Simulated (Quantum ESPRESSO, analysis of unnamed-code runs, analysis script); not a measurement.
## Where O_P-Y_Al puts its levels in AlP (F-43m) (Quantum ESPRESSO)

Aim: transition levels and formation energies of O_P-Y_Al in AlP (F-43m), from a cell of 54 host atoms with 1 P and 1 Al taken out and 1 O and 1 Y put in.

Calculated with Quantum ESPRESSO 7.5; Quantum ESPRESSO plane-wave DFT, PBEsol, GBRV 1.5 PBEsol potentials.

**1. Starting point**

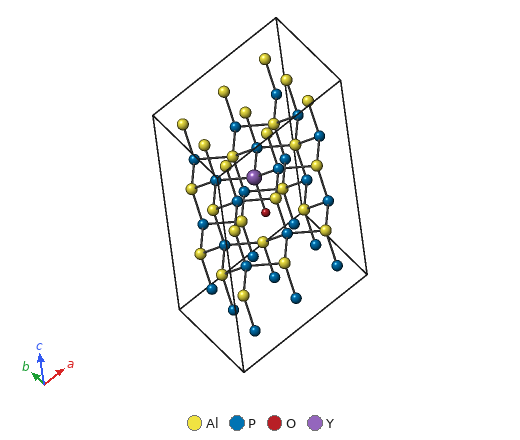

The cell as given, slightly off an axis (aluminium yellow, phosphorus blue, oxygen red, yttrium purple).

The cell holds 54 atoms: 26 Al, 26 P, 1 O and 1 Y. Cell: a = 11.598 Å, b = 11.598 Å, c = 11.598 Å, α = 60.0°, β = 60.0°, γ = 60.0°. It derives from AlP (space group F-43m). Nearest the centre at fractional (0.375, 0.375, 0.542): Y29 at 1.18 Å, O28 at 1.18 Å, P30 at 2.98 Å, P12 at 2.98 Å, P24 at 2.98 Å, Al33 at 2.98 Å, Al45 at 2.98 Å, Al27 at 2.98 Å.

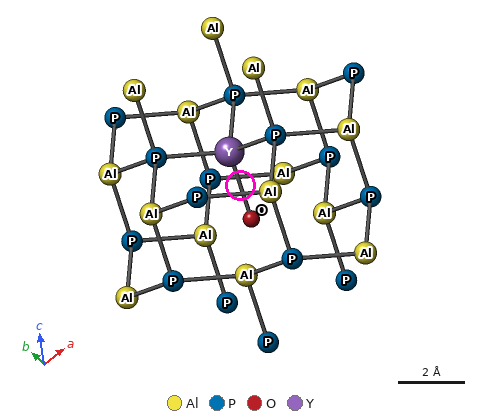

The atoms within 5 Å of the centre. A ring marks the centre wherever it is empty.

Coordinates:

```xyz
54
Lattice="0.0000 8.2014 8.2014 8.2014 0.0000 8.2014 8.2014 8.2014 0.0000" Properties=species:S:1:pos:R:3 pbc="T T T"
Al    0.0000    0.0000    0.0000
P     1.3669    1.3669    1.3669
Al    2.7338    2.7338    0.0000
P     4.1007    4.1007    1.3669
Al    5.4676    5.4676    0.0000
P     6.8345    6.8345    1.3669
Al    2.7338    0.0000    2.7338
P     4.1007    1.3669    4.1007
Al    5.4676    2.7338    2.7338
P     6.8345    4.1007    4.1007
Al    8.2014    5.4676    2.7338
P     9.5683    6.8345    4.1007
Al    5.4676    0.0000    5.4676
P     6.8345    1.3669    6.8345
Al    8.2014    2.7338    5.4676
P     9.5683    4.1007    6.8345
Al   10.9352    5.4676    5.4676
P    12.3020    6.8345    6.8345
Al    0.0000    2.7338    2.7338
P     1.3669    4.1007    4.1007
Al    2.7338    5.4676    2.7338
P     4.1007    6.8345    4.1007
Al    5.4676    8.2014    2.7338
P     6.8345    9.5683    4.1007
Al    2.7338    2.7338    5.4676
P     4.1007    4.1007    6.8345
Al    5.4676    5.4676    5.4676
O     6.8345    6.8345    6.8345
Y     8.2014    8.2014    5.4676
P     9.5683    9.5683    6.8345
Al    5.4676    2.7338    8.2014
P     6.8345    4.1007    9.5683
Al    8.2014    5.4676    8.2014
P     9.5683    6.8345    9.5683
Al   10.9352    8.2014    8.2014
P    12.3020    9.5683    9.5683
Al    0.0000    5.4676    5.4676
P     1.3669    6.8345    6.8345
Al    2.7338    8.2014    5.4676
P     4.1007    9.5683    6.8345
Al    5.4676   10.9352    5.4676
P     6.8345   12.3020    6.8345
Al    2.7338    5.4676    8.2014
P     4.1007    6.8345    9.5683
Al    5.4676    8.2014    8.2014
P     6.8345    9.5683    9.5683
Al    8.2014   10.9352    8.2014
P     9.5683   12.3020    9.5683
Al    5.4676    5.4676   10.9352
P     6.8345    6.8345   12.3020
Al    8.2014    8.2014   10.9352
P     9.5683    9.5683   12.3020
Al   10.9352   10.9352   10.9352
P    12.3020   12.3020   12.3020
```

Known beforehand: the electronic dielectric constant, 8.58, and the static one, 10.80, from a response run on this crystal (DFPT, PBEsol, ph.x of Quantum ESPRESSO) at that run's own cell.

The cell's shortest repeat is 11.6 Å.

**2. Quantum ESPRESSO: the charge states**

Each charge needs its own total energy at its own relaxed structure. These runs start from structures relaxed at a lower cutoff in the same cell. A uniform background keeps charged cells neutral.

Method: Quantum ESPRESSO plane-wave DFT, PBEsol, GBRV 1.5 PBEsol potentials. One state in full; the table below says how the others differ.

pw.in reads:

```
&CONTROL
  calculation = 'relax'
  prefix = 'pwscf'
  outdir = './tmp'
  pseudo_dir = './pseudo'
  tprnfor = .true.
  disk_io = 'low'
  nstep = 70
  forc_conv_thr = 0.00097
  etot_conv_thr = 0.0001
/
&SYSTEM
  ibrav = 0
  nat = 54
  ntyp = 4
  ecutwfc = 40
  ecutrho = 324
  nbnd = 116
  occupations = 'fixed'
  tot_charge = 1
  nosym = .true.
/
&ELECTRONS
  conv_thr = 5d-08
  electron_maxstep = 100
  mixing_beta = 0.5
/
&IONS
  ion_dynamics = 'bfgs'
/
ATOMIC_SPECIES
Al    26.9815 al_pbesol_v1.uspp.F.UPF
P     30.9738 p_pbesol_v1.5.uspp.F.UPF
O     15.9990 o_pbesol_v1.2.uspp.F.UPF
Y     88.9058 y_pbesol_v1.4.uspp.F.UPF
CELL_PARAMETERS angstrom
   0.0000000000    8.2013631476    8.2013631476
   8.2013631476    0.0000000000    8.2013631476
   8.2013631476    8.2013631476    0.0000000000
ATOMIC_POSITIONS crystal
Al    -0.0000836837    0.0004424538    0.0009069839
P      0.0816627145    0.0835702825    0.0866794284
[... 7 atom lines left out ...]
P      0.0999718512    0.4139273038    0.4162353314
[... 1 atom line left out ...]
P      0.0693816396    0.4214457572    0.7580019811
[... 9 atom lines left out ...]
P      0.4207300262    0.0824311961    0.4200512914
[... 1 atom line left out ...]
P      0.4209694621    0.0707143405    0.7573014472
[... 2 atom lines left out ...]
Al     0.3579434814    0.3315461108    0.3287789204
O      0.4498606701    0.3736832670    0.3897426315
Y      0.3462152391    0.3451810637    0.6198161129
P      0.4172100185    0.4173541909    0.7563289550
[... 2 atom lines left out ...]
Al     0.3152791697    0.7228702642    0.3169667799
[... 11 atom lines left out ...]
Al     0.6451445619    0.3315765653    0.3303525501
P      0.7384733172    0.4130497813    0.4150074968
Al     0.6646520548    0.3337684952    0.6653332389
[... 6 atom lines left out ...]
P      0.7495619883    0.7486800528    0.7505512414
K_POINTS crystal
1
0.25 0.25 0.25 1.0
```

pp_potential.in reads:

```
&INPUTPP
  prefix = 'pwscf'
  outdir = './tmp'
  filplot = 'potential.dat'
  plot_num = 11
/
&PLOT
  nfile = 1
  filepp(1) = 'potential.dat'
  iflag = 3
  output_format = 6
  fileout = 'potential.cube'
/
```

Command:

```
> OMP_NUM_THREADS=1 mpirun -n 4 pw.x -in pw.in > pw.out
> OMP_NUM_THREADS=1 mpirun -n 4 pp.x -in pp_potential.in > pp_potential.out
```

The log of the run:

```text
[shortened: banners, details of potentials and solvers, and blank lines are left out]
     bravais-lattice index     =            0
     lattice parameter (alat)  =      21.9179  a.u.
     unit-cell volume          =    7445.3432 (a.u.)^3
     number of atoms/cell      =           54
     number of atomic types    =            4
     number of electrons       =       224.00
     number of Kohn-Sham states=          116
     kinetic-energy cutoff     =      40.0000  Ry
     charge density cutoff     =     324.0000  Ry
     scf convergence threshold =      5.0E-08
     mixing beta               =       0.5000
     number of iterations used =            8  plain     mixing
     energy convergence thresh.=      1.0E-04
     force convergence thresh. =      9.7E-04
     Exchange-correlation= SLA  PW   PSX  PSC
                           (   1   4  10   8   0   0   0)
     nstep                     =           70
     crystal axes: (cart. coord. in units of alat)
               a(1) = (   0.000000   0.707107   0.707107 )
               a(2) = (   0.707107   0.000000   0.707107 )
               a(3) = (   0.707107   0.707107   0.000000 )
     PseudoPot. # 1 for Al read from file:
     al_pbesol_v1.uspp.F.UPF
     Pseudo is Ultrasoft + core correction, Zval =  3.0
[...]
PseudoPot. # 2 for P  read from file:
     p_pbesol_v1.5.uspp.F.UPF
     Pseudo is Ultrasoft + core correction, Zval =  5.0
[...]
PseudoPot. # 3 for O  read from file:
     o_pbesol_v1.2.uspp.F.UPF
     Pseudo is Ultrasoft + core correction, Zval =  6.0
[...]
PseudoPot. # 4 for Y  read from file:
     y_pbesol_v1.4.uspp.F.UPF
[...]
k = 0.1768 0.1768 0.1768 ( 31782 PWs)   bands (ev):
   -36.8734 -17.1624 -17.0068 -16.9754 -13.4340  -6.2960  -5.7476  -5.4510
[...]
highest occupied, lowest unoccupied level (ev):     4.9928    6.4243
!    total energy              =    -703.06606137 Ry
     estimated scf accuracy    <       0.00000004 Ry
[...]
convergence has been achieved in  14 iterations
     Forces acting on atoms (cartesian axes, Ry/au):
     atom    1 type  1   force =     0.00021086   -0.00025034    0.00001224
[...]
Total force =     0.005574     Total SCF correction =     0.000459
[...]
number of scf cycles    =   1
     number of bfgs steps    =   0
     energy             new  =    -703.0660613688 Ry
     new trust radius        =       0.0020633104 bohr
[...]
ATOMIC_POSITIONS (crystal)
Al              -0.0000981679        0.0004577279        0.0009053154
[...]
Self-consistent Calculation
[...]
k = 0.1768 0.1768 0.1768 ( 31782 PWs)   bands (ev):
   -36.8727 -17.1623 -17.0063 -16.9750 -13.4357  -6.2958  -5.7475  -5.4513
[...]
highest occupied, lowest unoccupied level (ev):     4.9924    6.4236
!    total energy              =    -703.06613943 Ry
[...]
convergence has been achieved in   7 iterations
     Forces acting on atoms (cartesian axes, Ry/au):
     atom    1 type  1   force =     0.00007833   -0.00009122    0.00011360
[...]
Total force =     0.002847     Total SCF correction =     0.000019
[...]
bfgs converged in   4 scf cycles and   3 bfgs steps
[...]
End of BFGS Geometry Optimization
     Final energy             =    -703.0661394349 Ry
[...]
ATOMIC_POSITIONS (crystal)
Al              -0.0001364914        0.0005099640        0.0008925014
[...]
JOB DONE.
```

It took 5.4 min on 4 MPI ranks of Arm Neoverse V2, shared host; peak memory 3.7 GiB; 21 min of CPU time.

The runs, on 4 MPI ranks of Arm Neoverse V2, shared host:

```
charge  moment held (μB)                      k-points  occupations    outcome  force calls  largest force component (eV/Å)     time
    +1           no spin        one point at (¼, ¼, ¼)        fixed  converged            4                           0.018  5.4 min
    +1           no spin  2×2×2 shifted by half a step        fixed  converged            1                            0.21  5.9 min
    +2                 1        one point at (¼, ¼, ¼)        fixed  converged            3                           0.021    7 min
    +2                 1  2×2×2 shifted by half a step        fixed  converged            1                            0.21  9.9 min
     0                 1        one point at (¼, ¼, ¼)        fixed  converged            2                           0.024  4.8 min
     0                 1  2×2×2 shifted by half a step        fixed  converged            1                            0.13   11 min
```

**3. Corrections and levels**

A charged cell interacts with its periodic copies and the background. The energy of a point charge, screened by the host's static dielectric constant, removes the leading part. The potential at far atoms (Gaussian weight of 0.7 Å), less the host's and less the model's, gives a shift, which enters times the charge.

The host is the defect-free supercell at the same k-points; band edges come from the unit cell, dense mesh. Chemical potentials: Al (fcc), O (O2 molecule), P (black phosphorus) and Y (hcp), in the same program.

Quantum ESPRESSO, by state, in eV:

```
charge  moment (μB)  energy over the host, electrons at the valence top  point-charge term  shift at far sites  its spread  correction
    +1            0                                            -1399.91              0.186               0.084       0.038       0.271
    +2            1                                            -1399.86              0.745               0.005       0.033       0.755
     0            1                                            -1398.53              0.000               0.121       0.013       0.000
```

Potentials at atomic sites for charge +1, some of the atoms:

```
atom  distance from the model charge, at the starting site (Å)  potential less the host's (eV)  point-charge model (eV)
Al45                                                     2.839                          -0.258                   -0.117
 P24                                                     3.099                           0.228                   -0.082
 P10                                                     3.878                           0.216                   -0.009
Al47                                                     4.012                           0.207                   -0.001
 P16                                                     4.072                          -0.115                    0.003
Al41                                                     4.081                           0.168                    0.003
Al15                                                     4.851                           0.113                    0.043
Al51                                                     4.863                           0.114                    0.043
Al19                                                     4.893                           0.076                    0.036
Al25                                                     4.922                           0.163                    0.037
Al31                                                     5.602                           0.097                    0.056
 P20                                                     5.634                           0.127                    0.057
Al21                                                     6.151                           0.059                    0.058
 Al9                                                     6.207                           0.146                    0.058
 Al1                                                     6.225                           0.196                    0.075
 P36                                                     6.228                           0.137                    0.058
 P52                                                     6.761                           0.144                    0.068
 Al5                                                     6.783                           0.196                    0.068
```

Levels between the charges obtained, the lowest state of each, in eV from the valence top:

```
  level  corrected  uncorrected
(+2/+1)     -0.530       -0.047
 (+1/0)      1.109        1.380
```

Limit set by the element alone; other compounds of these elements are not counted. Chemical potentials from the elements' reference states: Al 0.00 eV, P -1.14 eV, O 0.00 eV, Y 0.00 eV. Formation energies (Al-rich), with the Fermi level at the valence top and at the conduction bottom (gap 1.45 eV):

```
charge  at valence top (eV)  at conduction bottom (eV)  correction included (eV)
    +2                -4.43                      -1.53                      0.75
    +1                -4.96                      -3.51                      0.27
     0                -3.85                      -3.85                      0.00
```

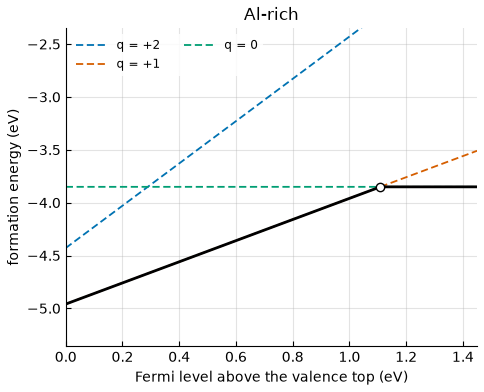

Formation energy against Fermi level; the thick line follows the lowest charge state and circles mark the transition levels.

Limit set by the element alone; other compounds of these elements are not counted. Chemical potentials from the elements' reference states: P 0.00 eV, Al -1.14 eV, O 0.00 eV, Y 0.00 eV. Formation energies (P-rich), with the Fermi level at the valence top and at the conduction bottom (gap 1.45 eV):

```
charge  at valence top (eV)  at conduction bottom (eV)  correction included (eV)
    +2                -4.43                      -1.53                      0.75
    +1                -4.96                      -3.51                      0.27
     0                -3.85                      -3.85                      0.00
```

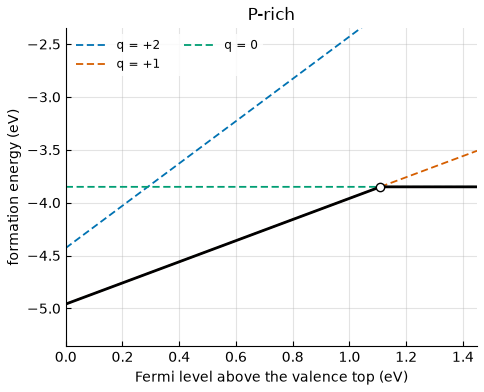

Formation energy against Fermi level; the thick line follows the lowest charge state and circles mark the transition levels.

**4. Results**

```
gap of the host                                                                                            : 1.45 eV
formation energy at charge plus 1, Fermi level at the valence top, the exchanged atoms from their elements : -3.82 eV
formation energy at charge 0, Fermi level at the valence top, the exchanged atoms from their elements      : -2.71 eV
```

With Quantum ESPRESSO, O_P-Y_Al has (+1/0) at 1.11 eV from the valence top, in doubt (see the remarks), in a gap of 1.45 eV (charges 0 to +2 were run). The largest correction, 0.755 eV at charge +2, is 0.745 eV from the point charge and 0.010 eV from the shift. Of the steps between neighbouring charges, (+2/+1) (-0.53 eV) lies outside the gap. Where such a step puts a carrier into a host band, it costs more at these k-points than at the band edge (no band-filling term is applied), and its value means little; where the carrier stays bound, the too small gap or a large relaxation puts the step outside. (+1/0) stands at 1.11 eV corrected and at 1.26 eV with the shift of the neutral cell alone; the second value is within 0.25 eV of a band edge or past it. The correction assumes a bound carrier. At charge +2 the lowest empty level stands within 0.1 eV of the host's valence top or under it, so that hole isn't clearly bound. Runs at charge −1 gave no result, so steps to that charge are missing. At the relaxations' single k-point the defect-free supercell missed the unit cell's energy by 0.09 eV an atom, so the energies were taken again on a 2×2×2 mesh, where forces reach 0.21 eV/Å: the structures are not quite minima there. Under Al-rich conditions the lowest formation energy of the charges run is negative for Fermi levels from 0.00 to 1.45 eV. Under P-rich conditions the lowest formation energy of the charges run is negative for Fermi levels from 0.00 to 1.45 eV. The foreign element is taken from its own standard phase; compounds that it forms with the host's elements would lower its chemical potential, for oxides and fluorides by several eV, and raise these energies as much, so the negative values may come from the reference alone. The elemental reference is the O2 molecule, taken at 0 K, with no correction of the binding and no zero-point energy. Limits: PBEsol makes the gap too small and tends to spread out bound carriers; force components of up to 0.21 eV/Å remain in a run at the final settings.

[Logs are printed without paths, hosts, clocks, repeated set-up lines and the standing remarks that a program may print on its own settings, such as how far it seeks lower states.]

[Hosts, paths, dates, database ids (printed as entryN), source tags and the programs' standing remarks are cut or masked in the printed files.]

[Where a table of states has a column of steps, it counts the stored structures, which are thinned; the runs took as many ionic steps or more.]

[For some hosts the program warned that the k-mesh of the response run may be too coarse for force constants and the static dielectric constant; such warnings are not shown here.]
